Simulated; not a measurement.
# Preparing Li2O (Fm-3m) as a host crystal, part 4 of 4

Before any defect goes in: Li2O (Fm-3m) at rest, and how it screens a charge.

Plane-wave PAW DFPT, PBEsol; dielectric tensors, Born charges and zone-centre modes of the host; PAW set soft_1 (the session's first sound run).

So far, mean electronic dielectric tensor: step 2 (dielectric tensors of the host) 2.94.

## (6) Defect free supercell at the zone centre

Level of this step: plane-wave PAW DFT, PBEsol; single point of the defect-free host, a test of the k-point sampling; PAW set soft_1.

System of this step: Li2O (Fm-3m). The cell holds 81 atoms: 54 Li and 27 O. Its edges and angles: a = 9.712 Å, b = 9.712 Å, c = 9.712 Å, α = 60.0°, β = 60.0°, γ = 60.0°.

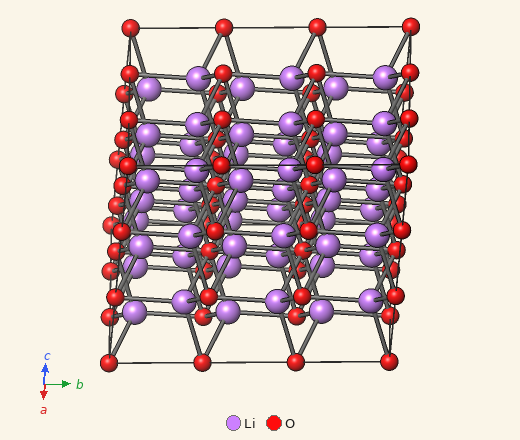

The cell of this step (lithium purple, oxygen red). Some periodic images of atoms are drawn too.

The input, pristine.sampling_gamma/input.yaml:

```yaml
crystal:
  lattice:
    - [0.0, 6.8671892579, 6.8671892579]
    - [6.8671892579, 0.0, 6.8671892579]
    - [6.8671892579, 6.8671892579, 0.0]
  atoms:
    - { symbol: Li, position: [0.25, 0.25, 0.25] }
    - { symbol: Li, position: [0.0833333333, 0.0833333333, 0.0833333333] }
    - { symbol: O, position: [0.0, 0.0, 0.0] }
    - { symbol: Li, position: [0.25, 0.25, 0.5833333333] }
    - { symbol: Li, position: [0.0833333333, 0.0833333333, 0.4166666667] }
    - { symbol: O, position: [0.0, 0.0, 0.3333333333] }
    - { symbol: Li, position: [0.25, 0.25, 0.9166666667] }
    - { symbol: Li, position: [0.0833333333, 0.0833333333, 0.75] }
    - { symbol: O, position: [0.0, 0.0, 0.6666666667] }
    - { symbol: Li, position: [0.25, 0.5833333333, 0.25] }
    - { symbol: Li, position: [0.0833333333, 0.4166666667, 0.0833333333] }
    - { symbol: O, position: [0.0, 0.3333333333, 0.0] }
    - { symbol: Li, position: [0.25, 0.5833333333, 0.5833333333] }
    - { symbol: Li, position: [0.0833333333, 0.4166666667, 0.4166666667] }
    - { symbol: O, position: [0.0, 0.3333333333, 0.3333333333] }
    - { symbol: Li, position: [0.25, 0.5833333333, 0.9166666667] }
    - { symbol: Li, position: [0.0833333333, 0.4166666667, 0.75] }
    - { symbol: O, position: [0.0, 0.3333333333, 0.6666666667] }
    - { symbol: Li, position: [0.25, 0.9166666667, 0.25] }
    - { symbol: Li, position: [0.0833333333, 0.75, 0.0833333333] }
    - { symbol: O, position: [0.0, 0.6666666667, 0.0] }
    - { symbol: Li, position: [0.25, 0.9166666667, 0.5833333333] }
    - { symbol: Li, position: [0.0833333333, 0.75, 0.4166666667] }
    - { symbol: O, position: [0.0, 0.6666666667, 0.3333333333] }
    - { symbol: Li, position: [0.25, 0.9166666667, 0.9166666667] }
    - { symbol: Li, position: [0.0833333333, 0.75, 0.75] }
    - { symbol: O, position: [0.0, 0.6666666667, 0.6666666667] }
    - { symbol: Li, position: [0.5833333333, 0.25, 0.25] }
    - { symbol: Li, position: [0.4166666667, 0.0833333333, 0.0833333333] }
    - { symbol: O, position: [0.3333333333, 0.0, 0.0] }
    - { symbol: Li, position: [0.5833333333, 0.25, 0.5833333333] }
    - { symbol: Li, position: [0.4166666667, 0.0833333333, 0.4166666667] }
    - { symbol: O, position: [0.3333333333, 0.0, 0.3333333333] }
    - { symbol: Li, position: [0.5833333333, 0.25, 0.9166666667] }
    - { symbol: Li, position: [0.4166666667, 0.0833333333, 0.75] }
    - { symbol: O, position: [0.3333333333, 0.0, 0.6666666667] }
    - { symbol: Li, position: [0.5833333333, 0.5833333333, 0.25] }
    - { symbol: Li, position: [0.4166666667, 0.4166666667, 0.0833333333] }
    - { symbol: O, position: [0.3333333333, 0.3333333333, 0.0] }
    - { symbol: Li, position: [0.5833333333, 0.5833333333, 0.5833333333] }
    - { symbol: Li, position: [0.4166666667, 0.4166666667, 0.4166666667] }
    - { symbol: O, position: [0.3333333333, 0.3333333333, 0.3333333333] }
    - { symbol: Li, position: [0.5833333333, 0.5833333333, 0.9166666667] }
    - { symbol: Li, position: [0.4166666667, 0.4166666667, 0.75] }
    - { symbol: O, position: [0.3333333333, 0.3333333333, 0.6666666667] }
    - { symbol: Li, position: [0.5833333333, 0.9166666667, 0.25] }
    - { symbol: Li, position: [0.4166666667, 0.75, 0.0833333333] }
    - { symbol: O, position: [0.3333333333, 0.6666666667, 0.0] }
    - { symbol: Li, position: [0.5833333333, 0.9166666667, 0.5833333333] }
    - { symbol: Li, position: [0.4166666667, 0.75, 0.4166666667] }
    - { symbol: O, position: [0.3333333333, 0.6666666667, 0.3333333333] }
    - { symbol: Li, position: [0.5833333333, 0.9166666667, 0.9166666667] }
    - { symbol: Li, position: [0.4166666667, 0.75, 0.75] }
    - { symbol: O, position: [0.3333333333, 0.6666666667, 0.6666666667] }
    - { symbol: Li, position: [0.9166666667, 0.25, 0.25] }
    - { symbol: Li, position: [0.75, 0.0833333333, 0.0833333333] }
    - { symbol: O, position: [0.6666666667, 0.0, 0.0] }
    - { symbol: Li, position: [0.9166666667, 0.25, 0.5833333333] }
    - { symbol: Li, position: [0.75, 0.0833333333, 0.4166666667] }
    - { symbol: O, position: [0.6666666667, 0.0, 0.3333333333] }
    - { symbol: Li, position: [0.9166666667, 0.25, 0.9166666667] }
    - { symbol: Li, position: [0.75, 0.0833333333, 0.75] }
    - { symbol: O, position: [0.6666666667, 0.0, 0.6666666667] }
    - { symbol: Li, position: [0.9166666667, 0.5833333333, 0.25] }
    - { symbol: Li, position: [0.75, 0.4166666667, 0.0833333333] }
    - { symbol: O, position: [0.6666666667, 0.3333333333, 0.0] }
    - { symbol: Li, position: [0.9166666667, 0.5833333333, 0.5833333333] }
    - { symbol: Li, position: [0.75, 0.4166666667, 0.4166666667] }
    - { symbol: O, position: [0.6666666667, 0.3333333333, 0.3333333333] }
    - { symbol: Li, position: [0.9166666667, 0.5833333333, 0.9166666667] }
    - { symbol: Li, position: [0.75, 0.4166666667, 0.75] }
    - { symbol: O, position: [0.6666666667, 0.3333333333, 0.6666666667] }
    - { symbol: Li, position: [0.9166666667, 0.9166666667, 0.25] }
    - { symbol: Li, position: [0.75, 0.75, 0.0833333333] }
    - { symbol: O, position: [0.6666666667, 0.6666666667, 0.0] }
    - { symbol: Li, position: [0.9166666667, 0.9166666667, 0.5833333333] }
    - { symbol: Li, position: [0.75, 0.75, 0.4166666667] }
    - { symbol: O, position: [0.6666666667, 0.6666666667, 0.3333333333] }
    - { symbol: Li, position: [0.9166666667, 0.9166666667, 0.9166666667] }
    - { symbol: Li, position: [0.75, 0.75, 0.75] }
    - { symbol: O, position: [0.6666666667, 0.6666666667, 0.6666666667] }
basis:
  ecutwfc: 420
  xc_grid: 2
hamiltonian:
  xc: pbesol
  pseudopotentials: { kind: paw, paw: { folder: soft_1 }, xc_functional: pbe }
kpoints:
  mp_grid: { grid: [1, 1, 1] }
scf:
  occupations: { method: fermi_dirac, width: 0.01 }
  max_iter: 100
  lower_state_search: "off"
checkpoint:
  write: "../pristine.sampling_gamma.run"
  compress: false
  write_wavefunctions: false
  write_every: 100000
```

Started as:

```console
$ dft run input.yaml --threads 4 --pin off --max-ram 9420MiB --backend cpu --events-out ev --progress --plain --runs-dir out
```

Numbers of over 12 decimals in the logs are rounded to 6 here.

Output:

```text
[...]
Crystal: 81 atoms, lattice volume = 647.690 Å³
Basis set: ecut = 420 eV, 12627 PW (Γ), exchange–correlation on 144×144×144 points (8 copies of the dense FFT grid, shifted against one another)
Bands: 243, of which v1, the nominal top of the filled ones, is band 162 counted from 1 (161 counted from 0)
Symmetry: 1296 space group operations
[...]
k-points: 1
[...]
SCF iter   1: F=—  HF=-26184.662336 eV  |F-HF|=—  |Δ(HF+E_count)|=         —  Δρ=4.95e-2  dr2=1.02e1  ethr=3.10e-3  ⟨swp⟩=5.0  Hψ=946  notcnv=0  defer=26
[...]
SCF iter   4: F=—  HF=-26186.189761 eV  |F-HF|=—  |Δ(HF+E_count)|=   1.95e-2  Δρ=1.38e-3  dr2=8.17e-3  ethr=2.74e-5  ⟨swp⟩=2.0  Hψ=257  notcnv=0  defer=18
automatic band count: iteration 4 solves 187 bands in place of 243: the levels show a gap, and the empty bands left out lie too high to hold charge; the band table lists the bands solved (type scf.n_extra_bands for more)
SCF iter   5: F=—  HF=-26186.200660 eV  |F-HF|=—  |Δ(HF+E_count)|=   1.09e-2  Δρ=1.36e-4  dr2=6.82e-5  ethr=2.52e-6  ⟨swp⟩=2.0  Hψ=257  notcnv=0  defer=18
[...]
SCF iter   8: F=-26186.200960 eV  HF=-26186.200960 eV  |F-HF|=6.58e-10  |Δ(HF+E_count)|=   2.45e-8  Δρ=4.79e-7  dr2=6.88e-10  ethr=3.09e-11  ⟨swp⟩=2.0  Hψ=353  notcnv=0
SCF 1 converged in 8 iterations: F = -26186.200960 eV  dr2 = 6.88e-10
[...]
SCF converged after 8 iterations
Free energy (F): -26186.200960 eV
[...]
Internal energy: -26186.200960 eV  (E = F + TS)
E sigma→0 (E₀):  -26186.200960 eV
Fermi energy:    5.647124 eV
[...]
```

Run time: 2.2 s. Hardware: 4 threads of Arm Neoverse V2, shared host; peak memory 0.82 GiB; 7.9 s of CPU time.

## (7) Outcome

| Property | Result |
| --- | --- |
| electronic dielectric constant | 2.94 |
| static dielectric constant | 7.44 |
| gap on the k-mesh of the response run (PBEsol) | 4.99 eV |
| supercell relaxed in its symmetry less the displaced and relaxed one | 0.000 eV |
| energy an atom at the zone centre alone less that on the dense mesh | 0.009 eV |

Step 4: The energy fell by 0.929 eV from the randomly displaced start; the atoms end within 0.005 Å of the sites as typed, once the mean shift is taken out. The displaced cell ends within 0.01 eV of the symmetric one relaxed in its symmetry, so no lower structure shows in this supercell. The k-mesh can miss the band edges, so this gap is an upper bound at this level. All at zero temperature.

[Logs are printed without paths, hosts, clocks, repeated set-up lines and the standing remarks that a program may print on its own settings, such as how far it seeks lower states.]

[Hosts, paths, dates, database ids (printed as entryN), source tags and the programs' standing remarks are cut or masked in the printed files.]

[Runs of the host that timed out are not shown.]

[For some hosts the program warned that the k-mesh of the response run may be too coarse for force constants and the static dielectric constant; such warnings are not always shown.]
